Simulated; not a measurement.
**Polarisability and absorbance of two-dimensional Te2Rh (model structure)**

A sheet has no bulk dielectric constant, so the results for Te2Rh (model structure) are given per area. The structure is a model built here, which may or may not match a known phase.

Main program and level: unnamed code; DFT, PBE, plane-wave PAW, default files, scalar-relativistic, independent-particle optical response without local fields.

### Step 1. The structure

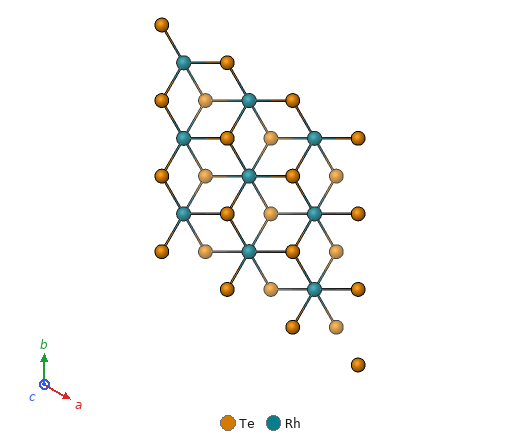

Start, viewed from above; tellurium orange, rhodium blue. 3×3×1 cells are drawn. Bonds to atoms that aren't drawn are left out. Some periodic images of atoms are drawn too.

The cell holds 3 atoms: 2 Te and 1 Rh. Its edges and angles: a = 3.892 Å, b = 3.892 Å, c = 29.288 Å, α = 90.0°, β = 90.0°, γ = 120.0°. All Co replaced by Rh in a single layer of CoTe2. Vacuum lies along c. The height across the vacuum is the one that the program set for its solve, not the one typed.

### Step 2. Relaxation

The structure was built or cut out here, so it is relaxed before any spectrum is computed.

This step: DFT, PBE, plane-wave PAW, default files, scalar-relativistic, relaxation.

File input.yaml:

```yaml
crystal:
  lattice:
    - [3.89195363, 0.0, 0.0]
    - [-1.94597681, 3.37053071, 0.0]
    - [0.0, 0.0, 18.64931813]
  atoms:
    - { symbol: Te, position: [0.0, 0.0, 0.57357424] }
    - { symbol: Te, position: [0.66666667, 0.33333333, 0.42642576] }
    - { symbol: Rh, position: [0.33333333, 0.66666667, 0.5] }
  periodic: [true, true, false]
kpoints:
  mp_grid: { grid: [8, 8, 1] }
scf:
  occupations: { method: fermi_dirac, width: 0.05 }
hamiltonian:
  xc: pbe
  pseudopotentials: { kind: paw }
output:
  forces: true
  stress: true
relax:
  f_tol: 0.02
  max_steps: 50
  cell: {}
```

Started as:

```
$ dft run input.yaml --threads 4 --pin off --max-ram 8192MiB --backend cpu --events-out ev --progress --plain --runs-dir out
```

Numbers of over 12 decimals in the logs are rounded to 6 here.

The log of the run:

```text
Warning: crystal.periodic: the lattice vector that does not repeat stood 0.000° off the slab's normal, 18.649 Å along it as the deck builds it. The run solves the slab on a vector along the normal, 29.288 Å long, with every atom where it was (on the deck's vector they left 15.91 Å outside them, and the widest stretch free of ions among them is 1.37 Å). A fractional position that the run reports is one of the run's ce [...]
crystal.periodic: the lattice vector that does not repeat stood 0.000° off the slab's normal, 18.649 Å along it as the deck builds it. The run solves the slab on a vector along the normal, 29.288 Å long, with every atom where it was (on the deck's vector they left 15.91 Å outside them, and the widest stretch free of ions among them is 1.37 Å). A fractional position that the run reports is one of the run's cell, which [...]
Engine: dft, x86_64-unknown-linux-gnu
Pseudopotentials: kind: paw
Pseudopotential: Te, paw, valence charge 16, recommended cutoff 420 eV (normal), Te.paw
Pseudopotential: Rh, paw, valence charge 17, recommended cutoff 420 eV (normal), Rh.paw
Functional definition: PBE
  parameter kappa = 0.804
  parameter beta = 0.066725
  exchange = pbe_x(kappa = kappa, mu = beta*pi^2/3)
  correlation = pbe_c(beta = beta)
Crystal: 3 atoms, lattice volume = 384.204 Å³
Basis set: ecut = 420 eV, 7585 PW (Γ), exchange–correlation on 54×54×400 points (8 copies of the dense FFT grid, shifted against one another)
Bands: 30, of which v1, the nominal top of the filled ones, is band 25 counted from 1 (24 counted from 0)
Symmetry: 12 space group operations
Space group: P-3m1 (ITA 164), of the structure as read, at distance tolerance 7.3e-5 Å
k-points: 10 of 64
Non-local potential: Te, projectors of the file, l = 0: 2, l = 1: 2, l = 2: 2, l = 3: 2
Non-local potential: Rh, projectors of the file, l = 0: 3, l = 1: 2, l = 2: 2, l = 3: 1
PAW form: soft (Blöchl's): semilocal exchange-correlation on the pseudo side does not see the compensation charge
PAW one-centre angular grid: Te, 590 points (default); XC on 64 Gauss nodes
PAW one-centre angular grid: Rh, 590 points (default); XC on 64 Gauss nodes
Initial density: superposition of atomic densities (neutral atoms: chi_scale 0, normalization atom), corrected by the library's trained network
Initial wavefunctions: pseudopotential atomic-orbital guess
Functional: x = pbe(κ = 0.804, μ = 0.219515), c = pbe(β = 0.066725)
SCF iter   1: F=—  HF=-20363.589977 eV  |F-HF|=—  |Δ(HF+E_count)|=         —  Δρ=2.68e-3  dr2=2.87e-2  ethr=1.77e-3  ⟨swp⟩=15.4  Hψ=2154  notcnv=0
preconditioner: auto → LDOS  [metal: Δε(μ)=0.049 eV  Ē_g=8.067 eV  σ=0.050 eV  W_gap=0.24  n_scr=48 (ndim 8)  ℏωp=8.7 eV  f_vac=0.769  D(μ)=4.56/eV (n_scr^D=12)  β→1.0]
SCF iter   2: F=—  HF=-20363.583699 eV  |F-HF|=—  |Δ(HF+E_count)|=   6.28e-3  Δρ=1.71e-3  dr2=8.45e-3  ethr=5.85e-5  ⟨swp⟩=4.3  Hψ=811  notcnv=0  defer=9
SCF iter   3: F=—  HF=-20363.582517 eV  |F-HF|=—  |Δ(HF+E_count)|=   1.18e-3  Δρ=5.96e-4  dr2=1.86e-3  ethr=1.72e-5  ⟨swp⟩=3.0  Hψ=648  notcnv=0  defer=9
SCF iter   4: F=—  HF=-20363.582253 eV  |F-HF|=—  |Δ(HF+E_count)|=   2.64e-4  Δρ=2.24e-4  dr2=3.21e-4  ethr=3.79e-6  ⟨swp⟩=3.8  Hψ=658  notcnv=0  defer=9
SCF iter   5: F=—  HF=-20363.582270 eV  |F-HF|=—  |Δ(HF+E_count)|=   1.66e-5  Δρ=8.95e-5  dr2=3.05e-5  ethr=6.56e-7  ⟨swp⟩=3.2  Hψ=608  notcnv=0  defer=9
SCF iter   6: F=—  HF=-20363.582231 eV  |F-HF|=—  |Δ(HF+E_count)|=   3.84e-5  Δρ=1.92e-5  dr2=1.43e-6  ethr=6.23e-8  ⟨swp⟩=3.1  Hψ=570  notcnv=0  defer=9
SCF iter   7: F=-20363.582234 eV  HF=-20363.582234 eV  |F-HF|=1.62e-7  |Δ(HF+E_count)|=   2.72e-6  Δρ=3.51e-6  dr2=3.09e-8  ethr=2.04e-10  ⟨swp⟩=5.8  Hψ=1683  notcnv=0
SCF 1 converged in 7 iterations: F = -20363.582234 eV  dr2 = 3.09e-8
  greatest PAW one-centre occupation: 1.000 electrons in one spin orbital (limit 2), on the Rh atom at site 2 (counted from 0), in its partial waves of l = 0
relax step   1: F+E_penalty+E_count = -20363.58223428 eV  Δ(F+E_penalty+E_count) = +0.000e0 eV  max|allowed force component| = 5.267e-1 eV/Å  Δτ_max = 0.0000 Å  P = +1.635 N/m  Ω = 384.204 Å³  fix = [c, alpha, beta]  reactions: c +0.000 N/m  (7 SCF iters, dr2 threshold 1.00e-7 eV, accepted)
Crystal: 3 atoms, lattice volume = 384.148 Å³
Initial density: handed on by an earlier stage of this run
Initial wavefunctions: those handed on with the density
iter 1 solved again at ethr=1.67e-4 eV; its pass at ethr=3.10e-3 eV (dr2=8.17e-2 eV) is discarded
SCF iter   1: F=—  HF=-20363.585010 eV  |F-HF|=—  |Δ(HF+E_count)|=         —  Δρ=4.46e-3  dr2=7.39e-2  ethr=1.67e-4  ⟨swp⟩=2.2  Hψ=1939  notcnv=0
preconditioner: auto → LDOS  [insulator: Δε(μ)=0.248 eV  Ē_g=7.671 eV  σ=0.050 eV  W_gap=0.65  n_scr=48 (ndim 8)  ℏωp=8.7 eV  f_vac=0.756  D(μ)=2.76/eV (n_scr^D=10)  ε∞_Penn≈2.3  β→1.0]
SCF iter   2: F=—  HF=-20363.578355 eV  |F-HF|=—  |Δ(HF+E_count)|=   6.66e-3  Δρ=1.78e-3  dr2=1.13e-2  ethr=1.51e-4  ⟨swp⟩=4.3  Hψ=690  notcnv=0
SCF iter   3: F=—  HF=-20363.578616 eV  |F-HF|=—  |Δ(HF+E_count)|=   2.61e-4  Δρ=9.47e-4  dr2=3.56e-3  ethr=2.30e-5  ⟨swp⟩=3.0  Hψ=697  notcnv=0
SCF iter   4: F=—  HF=-20363.578127 eV  |F-HF|=—  |Δ(HF+E_count)|=   4.90e-4  Δρ=3.32e-4  dr2=4.75e-4  ethr=7.27e-6  ⟨swp⟩=3.5  Hψ=677  notcnv=0
SCF iter   5: F=—  HF=-20363.578127 eV  |F-HF|=—  |Δ(HF+E_count)|=   2.61e-7  Δρ=9.15e-5  dr2=3.49e-5  ethr=9.69e-7  ⟨swp⟩=2.5  Hψ=506  notcnv=0
SCF iter   6: F=—  HF=-20363.578088 eV  |F-HF|=—  |Δ(HF+E_count)|=   3.89e-5  Δρ=2.43e-5  dr2=2.90e-6  ethr=7.13e-8  ⟨swp⟩=3.0  Hψ=631  notcnv=0
SCF iter   7: F=-20363.578090 eV  HF=-20363.578090 eV  |F-HF|=1.48e-7  |Δ(HF+E_count)|=   1.68e-6  Δρ=4.52e-6  dr2=6.55e-8  ethr=6.12e-10  ⟨swp⟩=5.7  Hψ=1623  notcnv=0
SCF 2 converged in 7 iterations: F = -20363.578090 eV  dr2 = 6.55e-8
relax step   2: F+E_penalty+E_count = -20363.57808972 eV  Δ(F+E_penalty+E_count) = +4.145e-3 eV  max|allowed force component| = 6.185e-1 eV/Å  Δτ_max = 0.1603 Å  P = -3.049 N/m  Ω = 384.148 Å³  energy of the carried Pulay correction = +3.212e-6 eV  fix = [c, alpha, beta]  (7 SCF iters, dr2 threshold 3.00e-7 eV, rejected (line search))
Crystal: 3 atoms, lattice volume = 381.856 Å³
Basis set: ecut = 420 eV, 7561 PW (Γ), exchange–correlation on 54×54×400 points (8 copies of the dense FFT grid, shifted against one another)
iter 1 solved again at ethr=2.34e-5 eV; its pass at ethr=3.10e-3 eV (dr2=1.15e-2 eV) is discarded
SCF iter   1: F=—  HF=-20363.632949 eV  |F-HF|=—  |Δ(HF+E_count)|=         —  Δρ=2.12e-3  dr2=1.11e-2  ethr=2.34e-5  ⟨swp⟩=3.4  Hψ=2078  notcnv=0
preconditioner: auto → LDOS  [insulator: Δε(μ)=0.182 eV  Ē_g=7.951 eV  σ=0.050 eV  W_gap=0.58  n_scr=48 (ndim 8)  ℏωp=8.7 eV  f_vac=0.762  D(μ)=2.99/eV (n_scr^D=10)  ε∞_Penn≈2.2  β→1.0]
SCF iter   2: F=—  HF=-20363.632276 eV  |F-HF|=—  |Δ(HF+E_count)|=   6.73e-4  Δρ=9.00e-4  dr2=3.66e-3  ethr=2.26e-5  ⟨swp⟩=3.2  Hψ=610  notcnv=0  defer=1
SCF iter   3: F=—  HF=-20363.631661 eV  |F-HF|=—  |Δ(HF+E_count)|=   6.15e-4  Δρ=3.76e-4  dr2=5.99e-4  ethr=7.46e-6  ⟨swp⟩=3.0  Hψ=687  notcnv=0  defer=1
SCF iter   4: F=—  HF=-20363.631558 eV  |F-HF|=—  |Δ(HF+E_count)|=   1.03e-4  Δρ=9.89e-5  dr2=3.45e-5  ethr=1.22e-6  ⟨swp⟩=3.2  Hψ=608  notcnv=0  defer=1
SCF iter   5: F=—  HF=-20363.631588 eV  |F-HF|=—  |Δ(HF+E_count)|=   2.99e-5  Δρ=2.77e-5  dr2=2.89e-6  ethr=7.03e-8  ⟨swp⟩=3.0  Hψ=572  notcnv=0  defer=1
SCF iter   6: F=—  HF=-20363.631555 eV  |F-HF|=—  |Δ(HF+E_count)|=   3.34e-5  Δρ=5.49e-6  dr2=1.34e-7  ethr=5.90e-9  ⟨swp⟩=3.6  Hψ=635  notcnv=0  defer=1
SCF iter   7: F=—  HF=-20363.631555 eV  |F-HF|=—  |Δ(HF+E_count)|=   6.50e-7  Δρ=9.67e-7  dr2=2.73e-9  ethr=2.74e-10  ⟨swp⟩=3.1  Hψ=633  notcnv=0  defer=1
SCF iter   8: F=—  HF=-20363.631555 eV  |F-HF|=—  |Δ(HF+E_count)|=   3.89e-8  Δρ=2.46e-7  dr2=3.13e-10  ethr=5.58e-12  ⟨swp⟩=3.3  Hψ=709  notcnv=0  defer=1
SCF iter   9: F=—  HF=-20363.631555 eV  |F-HF|=—  |Δ(HF+E_count)|=   5.80e-9  Δρ=5.06e-8  dr2=2.79e-11  ethr=1.00e-12  ⟨swp⟩=3.1  Hψ=488  notcnv=0  defer=1
SCF iter  10: F=-20363.631555 eV  HF=-20363.631555 eV  |F-HF|=4.37e-11  |Δ(HF+E_count)|=  8.08e-10  Δρ=1.48e-8  dr2=1.30e-12  ethr=1.00e-12  ⟨swp⟩=8.8  Hψ=1661  notcnv=0
SCF 3 converged in 10 iterations: F = -20363.631555 eV  dr2 = 1.30e-12
relax step   3: F+E_penalty+E_count = -20363.63155547 eV  Δ(F+E_penalty+E_count) = -4.932e-2 eV  max|allowed force component| = 8.936e-2 eV/Å  Δτ_max = 0.0784 Å  P = -0.715 N/m  Ω = 381.856 Å³  energy of the carried Pulay correction = +1.342e-4 eV  fix = [c, alpha, beta]  reactions: c -0.000 N/m  (10 SCF iters, accepted)
[...]
relax step   4: F+E_penalty+E_count = -20363.63797898 eV  Δ(F+E_penalty+E_count) = -6.424e-3 eV  max|allowed force component| = 3.596e-1 eV/Å  Δτ_max = 0.0977 Å  P = -1.277 N/m  Ω = 368.217 Å³  energy of the carried Pulay correction = +9.306e-4 eV  fix = [c, alpha, beta]  reactions: c -0.000 N/m  (6 SCF iters, dr2 threshold 3.00e-7 eV, accepted)
[...]
relax step   5: F+E_penalty+E_count = -20363.65323998 eV  Δ(F+E_penalty+E_count) = -1.526e-2 eV  max|allowed force component| = 2.550e-2 eV/Å  Δτ_max = 0.0328 Å  P = -0.178 N/m  Ω = 366.702 Å³  energy of the carried Pulay correction = +1.021e-3 eV  fix = [c, alpha, beta]  reactions: c -0.000 N/m  (5 SCF iters, dr2 threshold 3.00e-7 eV, accepted)
[...]
relax step   6: F+E_penalty+E_count = -20363.65342230 eV  Δ(F+E_penalty+E_count) = -1.823e-4 eV  max|allowed force component| = 1.394e-5 eV/Å  Δτ_max = 0.0012 Å  P = -0.066 N/m  Ω = 366.231 Å³  energy of the carried Pulay correction = +1.049e-3 eV  fix = [c, alpha, beta]  reactions: c -0.000 N/m  (4 SCF iters, dr2 threshold 4.88e-8 eV, accepted)
[...]
relax step   7: F+E_penalty+E_count = -20363.65352836 eV  Δ(F+E_penalty+E_count) = -1.061e-4 eV  max|allowed force component| = 5.992e-4 eV/Å  Δτ_max = 0.0024 Å  P = -0.006 N/m  Ω = 365.467 Å³  energy of the carried Pulay correction = +1.095e-3 eV  fix = [c, alpha, beta]  reactions: c -0.000 N/m  (5 SCF iters, dr2 threshold 6.70e-9 eV, accepted)
Initial wavefunctions: pseudopotential atomic-orbital guess (no wavefunctions were taken with the density)
iter 1 solved again at ethr=9.78e-7 eV; its pass at ethr=3.10e-3 eV (dr2=4.79e-4 eV) is discarded
SCF iter   1: F=—  HF=-20363.652490 eV  |F-HF|=—  |Δ(HF+E_count)|=         —  Δρ=4.28e-5  dr2=1.03e-6  ethr=9.78e-7  ⟨swp⟩=5.5  Hψ=3244  notcnv=0
eigensolver tolerance schedule: the retry pair's looser diagonalisation over-reported the residual by 463.86 of it (diagonalisation noise at 0.17 of the residual, at the tolerance the schedule requests for it); recorded, not acted on — ethr = c·dr2/N_el stays at c = 1.0e-1
SCF iter   2: F=—  HF=-20363.652442 eV  |F-HF|=—  |Δ(HF+E_count)|=   4.85e-5  Δρ=1.28e-5  dr2=2.88e-7  ethr=2.10e-9  ⟨swp⟩=4.2  Hψ=764  notcnv=0
SCF iter   3: F=—  HF=-20363.652442 eV  |F-HF|=—  |Δ(HF+E_count)|=   9.97e-8  Δρ=2.81e-6  dr2=2.40e-8  ethr=5.87e-10  ⟨swp⟩=2.9  Hψ=641  notcnv=0
SCF iter   4: F=—  HF=-20363.652442 eV  |F-HF|=—  |Δ(HF+E_count)|=   5.99e-9  Δρ=5.36e-7  dr2=1.06e-9  ethr=4.90e-11  ⟨swp⟩=3.1  Hψ=670  notcnv=0
SCF iter   5: F=—  HF=-20363.652442 eV  |F-HF|=—  |Δ(HF+E_count)|=   4.71e-9  Δρ=1.49e-7  dr2=6.63e-11  ethr=2.17e-12  ⟨swp⟩=3.4  Hψ=652  notcnv=0
SCF iter   6: F=-20363.652442 eV  HF=-20363.652442 eV  |F-HF|=1.00e-9  |Δ(HF+E_count)|=   2.79e-9  Δρ=3.91e-8  dr2=6.66e-12  ethr=1.00e-12  ⟨swp⟩=10.0  Hψ=1838  notcnv=0
SCF 8 converged in 6 iterations: F = -20363.652442 eV  dr2 = 6.66e-12
relax step   8: F+E_penalty+E_count = -20363.65244163 eV  Δ(F+E_penalty+E_count) = +1.087e-3 eV  max|allowed force component| = 7.265e-4 eV/Å  Δτ_max = 0.0000 Å  P = -0.006 N/m  Ω = 365.467 Å³  fix = [c, alpha, beta]  reactions: c -0.000 N/m  stress off target by 6.21e-3 N/m on what of the cell is left free  SCF on the basis re-selected at this cell (its energy is not comparable with the rows above)  (6 SCF iters)
basis re-selected at this cell: Δ(F+E_penalty+E_count) = +1.087e-3 eV, ΔP = +0.000 N/m vs the last step (what re-selecting the basis moved, of the pressure what is left beyond the Pulay correction that the steps carried, after the strain that the cell walked since its last selection, with what the two solves' SCF thresholds leave and, on support functions, any second-order correction that the steps lacked; it is no m [...]
SCF converged after 6 iterations
Free energy (F): -20363.652442 eV
Harris-Foulkes:  -20363.652442 eV  (|F-HF|=1.00e-9)
Internal energy: -20363.632943 eV  (E = F + TS)
E sigma→0 (E₀):  -20363.642692 eV
Entropy (-TS):   -0.019498 eV (-6.499 meV/atom)
Fermi energy:    -5.007827 eV
--- Per-component energies (eV) ---
  E_band       = -1497.803397
  E_kinetic    = 935.943315
  E_local      = -105471.569682  (includes V_loc(G=0)·N_el)
  E_nonlocal   = -264.270448
  E_hartree    = 52411.061337
  E_xc         = -470.007454
  E_vxc        = -486.181761  (∫ρ·V_xc dr)
  E_paw        = -12913.368782  (= ΣΔE_a)
  E_vpaw       = -1033.847586  (= ΣTr[D̂ρ^β])
  E_aug_tail   = 0.000563  (compensation charges beyond the density's cutoff)
  E_ewald      = 45408.578208
  E_smearing   = -0.019498  (= −TS)
  E_closure    = 0.000000  (closes the sum)
  Σ components = -20363.652442   (vs F -20363.652442, Δ=0.00e0)
--- Forces (eV/Å), atoms counted from 1 ---
  atom   1  Te    -0.00000000    -0.00000000     0.00072650
  atom   2  Te     0.00000000     0.00000000    -0.00072650
  atom   3  Rh     0.00000000    -0.00000000     0.00000000
  max |Σ_I F_I| component: 1.16e-18 eV/Å
--- 2D stress c σ (N/m, compression-positive) ---
       -0.006211       0.000000      -0.000000
        0.000000      -0.006211       0.000000
       -0.000000       0.000000      -0.000000
  P = ½ c Tr σ = -0.0062 N/m
--- Relaxed structure (7 steps of the walk, 6 accepted, 1 SCFs on fresh bases) ---
  F+E_penalty+E_count = -20363.65244163 eV   max|allowed force component| = 7.265e-4 eV/Å   (the final SCF, on the basis selected at the relaxed cell)
  cell:  # Å, volume = 365.4667 Å³
    - [3.795862, -2.8154784189247437e-9, 0]
    - [-1.897931, 3.287313, 0]
    - [0, 0, 29.288438]
  atoms:
    - { symbol: Te, position: [-1.3730629071596547e-18, -1.3730629071596567e-18, 0.370152] }
    - { symbol: Te, position: [0.666667, 0.333333, 0.266595] }
    - { symbol: Rh, position: [0.333333, 0.666667, 0.318373] }
```

Run time: 9.9 s. Hardware: 4 threads of Intel Xeon Platinum 8488C (Sapphire Rapids), shared host; peak memory 0.79 GiB; 34 s of CPU time.

With the open boundary the program solves in a cell lengthened to 29.3 Å along the normal; volumes below are of that cell.

Relaxation path:

| step | energy less that of the first step (eV) | largest force component (eV/Å) | volume (Å³) |
| --- | --- | --- | --- |
| 1 | 0.0000 | 0.5267 | 384.20 |
| 2 | 0.0041 | 0.6185 | 384.15 |
| 3 | -0.0493 | 0.0894 | 381.86 |
| 4 | -0.0557 | 0.3596 | 368.22 |
| 5 | -0.0710 | 0.0255 | 366.70 |
| 6 | -0.0712 | 0.0000 | 366.23 |
| 7 | -0.0713 | 0.0006 | 365.47 |
| 8* | -0.0702 | 0.0007 | 365.47 |

Relaxation steps marked * repeat the geometry before them on a plane-wave basis chosen anew for their cell, so energy and pressure can jump there. Relaxation step 2 was tried and not accepted.

The run keeps the 12 symmetry operations that it works with, so distortions that break them were not tested.

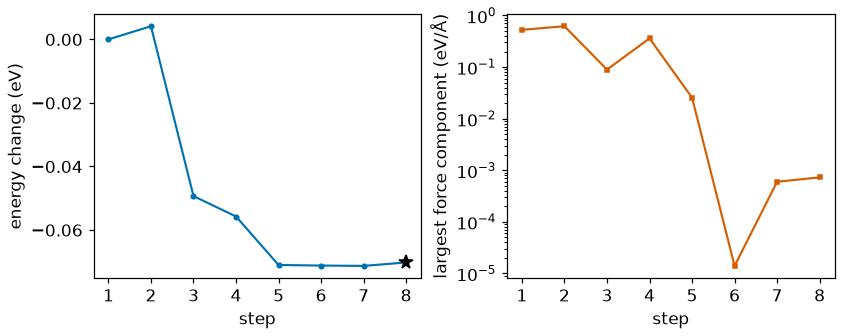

Energy and largest force along the relaxation. Stars mark steps on a basis chosen anew.

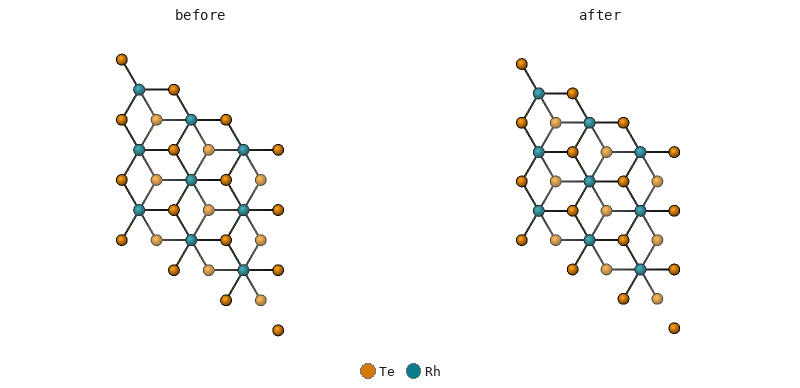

The structure before and after the relaxation, drawn at the same scale. Bonds to atoms that aren't drawn are left out.

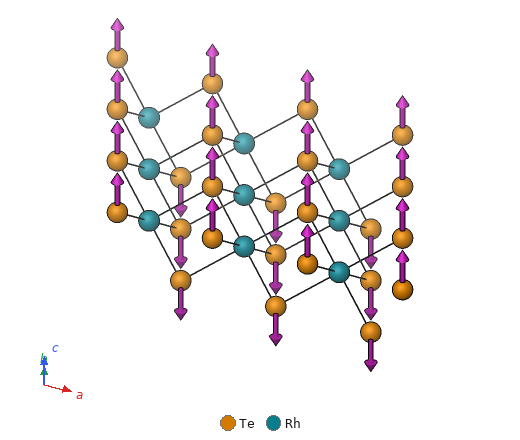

Displacements in the relaxation, exaggerated, measured against the changing cell; the longest in the cell stands for 0.14 Å. Bonds to atoms that aren't drawn are left out. 3×3×1 cells are drawn. Some periodic images of atoms are drawn too.

| cell as run | before | after | change |
| --- | --- | --- | --- |
| a (Å) | 3.892 | 3.796 | -2.5 % |
| b (Å) | 3.892 | 3.796 | -2.5 % |

The atoms that moved most (Å, along periodic axes as changes of fractional coordinates times the final cell, across vacuum about the mean position):

| atom | dx | dy | dz | length |
| --- | --- | --- | --- | --- |
| Te1 | 0.000 | 0.000 | 0.144 | 0.144 |
| Te2 | 0.000 | 0.000 | -0.144 | 0.144 |

The relaxed structure:

```
Te Rh
1.0
     3.79586    0.00000    0.00000
    -1.89793    3.28731    0.00000
     0.00000    0.00000   29.28844
Te Rh
2 1
Direct
  0.00000 0.00000 0.37015
  0.66667 0.33333 0.26659
  0.33333 0.66667 0.31837
```

The relaxation ends with a largest force component of 7.3e-4 eV/Å.

[end of part 1 of 2]

[Logs are printed without paths, hosts, clocks, repeated set-up lines and the standing remarks that a program may print on its own settings, such as how far it seeks lower states.]

[Hosts, paths, dates, database ids (printed as entryN), source tags and the programs' standing remarks are cut or masked in the printed files.]
